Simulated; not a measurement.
**AlCF (triplet): trial inputs and their diagnosis**

3 inputs are run for AlCF (triplet) as typed; the log has to tell whether the result can be used and what must change.

Program: an electronic-structure code, Gaussian basis. Level of theory: the settings change from run to run. These are calculated values, not measurements.

37 further runs of the same task are left out: 10 for a known fault of the program, 9 that didn't finish, 18 set aside as unsound or not needed.

## 1. What is computed

The geometry is a PBE0/def2-TZVP stationary point (not a proven minimum).

3 atoms, charge 0, spin multiplicity 3.

Atoms are counted from 1 here; the program's logs count them from 0.

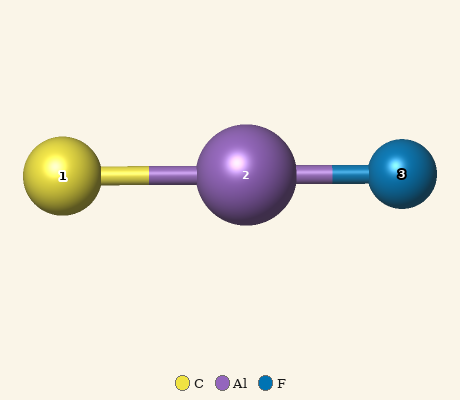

The structure; carbon yellow, aluminium purple, fluorine blue; atoms are numbered from 1 in the order of the file.

As a file:

```xyz
3
CAlF
C     0.00000    0.00000    1.84177
Al    0.00000    0.00000   -0.09843
F     0.00000    0.00000   -1.74333
```

## 2. Try 1

in.yaml

```yaml
crystal:
  periodic: [false, false, false]
  atoms:
    - {symbol: C, position_ang: [0.000000, 0.000000, 1.841767]}
    - {symbol: Al, position_ang: [0.000000, 0.000000, -0.098433]}
    - {symbol: F, position_ang: [0.000000, 0.000000, -1.743333]}
basis:
  gaussian: {orbitals: def2-mTZVP}
magnetization: {spin_polarized: false, initial_magnetization: 2}
correlation: {method: fic_mrcisd_q, electrons: outside_noble_gas}
```

Started as:

```bash
$ dft run in.yaml --threads 1 --pin off --events-out ev --progress --plain --max-ram 2393MiB
```

Log:

```text
Error: this correlation method needs an active space: name one as the reference
```

It took 0.03 s on 1 thread of Arm Neoverse V2, shared host.

Diagnosis: The run was refused. This method needs an active space and has none. Fix: add an active_space block.

## 3. Try 2

in.yaml

```yaml
crystal:
  periodic: [false, false, false]
  atoms:
    - {symbol: C, position_ang: [0.000000, 0.000000, 1.841767]}
    - {symbol: Al, position_ang: [0.000000, 0.000000, -0.098433]}
    - {symbol: F, position_ang: [0.000000, 0.000000, -1.743333]}
basis:
  gaussian: {orbitals: cc-pVDZ, fitting: {mean_field: def2-universal-jkfit}}
magnetization: {spin_polarized: false, initial_magnetization: 2}
correlation: {method: ccsd_t, frozen_orbitals: {C: 0}}
scf: {omitted_lower_state_checks: [cluster_reference]}
```

Launched as before.

Log:

```text
Functional definition: HF
  name "HF"
  cite "Fock, Z. Phys. 61, 126 (1930) doi:10.1007/BF01340294"
  parent pbe
  exchange = exact_x
  correlation = 0
these checks for a lower state are left out or cut short: cluster_reference
Error: "frozen_orbitals" has no count for Al
```

Run time: 0.03 s. Hardware: 1 thread of Arm Neoverse V2, shared host.

What is wrong: The run was refused. The frozen-orbital counts are incomplete or too large. Fix: leave frozen_orbitals out, or give each element a count that its core has.

## 4. Try 3

in.yaml

```yaml
crystal:
  periodic: [false, false, false]
  atoms:
    - {symbol: C, position_ang: [0.000000, 0.000000, 1.841767]}
    - {symbol: Al, position_ang: [0.000000, 0.000000, -0.098433]}
    - {symbol: F, position_ang: [0.000000, 0.000000, -1.743333]}
basis:
  gaussian: {orbitals: cc-pVDZ}
magnetization: {spin_polarized: true, initial_magnetization: 2}
correlation: {method: mp2, electrons: valence}
nroots: 3
```

Launched as before.

Log:

```text
Error: YAML parse error: error: line 11 column 1: unknown field `nroots`, expected one of crystal, accuracy, basis, kpoints, hamiltonian, magnetization, projection, total_charge, correlation, batch, efield, external_charges, scf, relax, neb, saddle, md, ramp, phonons, dielectric, real_time, elastic, magnetic_configurations, gw, evaluate, workflow, output, checkpoint, execution
  --> <input>:11:1
   |
 9 | magnetization: {spin_polarized: true, initial_magnetization: 2}
10 | correlation: {method: mp2, electrons: valence}
11 | nroots: 3
   | ^ unknown field `nroots`, expected one of crystal, accuracy, basis, kpoints, hamiltonian, magnetization, projection, total_charge, correlation, batch, efield, external_charges, scf, relax, neb, saddle, md, ramp, phonons, dielectric, real_time, elastic, magnetic_configurations, gw, evaluate, workflow, output, checkpoint, execution
```

Run time: 0.03 s. Hardware: 1 thread of Arm Neoverse V2, shared host.

**Diagnosis.** The run was refused. The input holds a key that the program doesn't read here. Fix: remove it or spell it as the reference does.

## 5. Summary

| try | level | ended | cause | time |
| --- | --- | --- | --- | --- |
| 1 | 'fic_mrcisd_q'/def2-mTZVP | refused | this method needs an active space and has none | 0.03 s |
| 2 | CCSD(T) on ROHF/cc-pVDZ | refused | the frozen-orbital counts are incomplete or too large | 0.03 s |
| 3 | MP2 on UHF/cc-pVDZ | refused | the input holds a key that the program doesn't read here | 0.03 s |

3 refused.
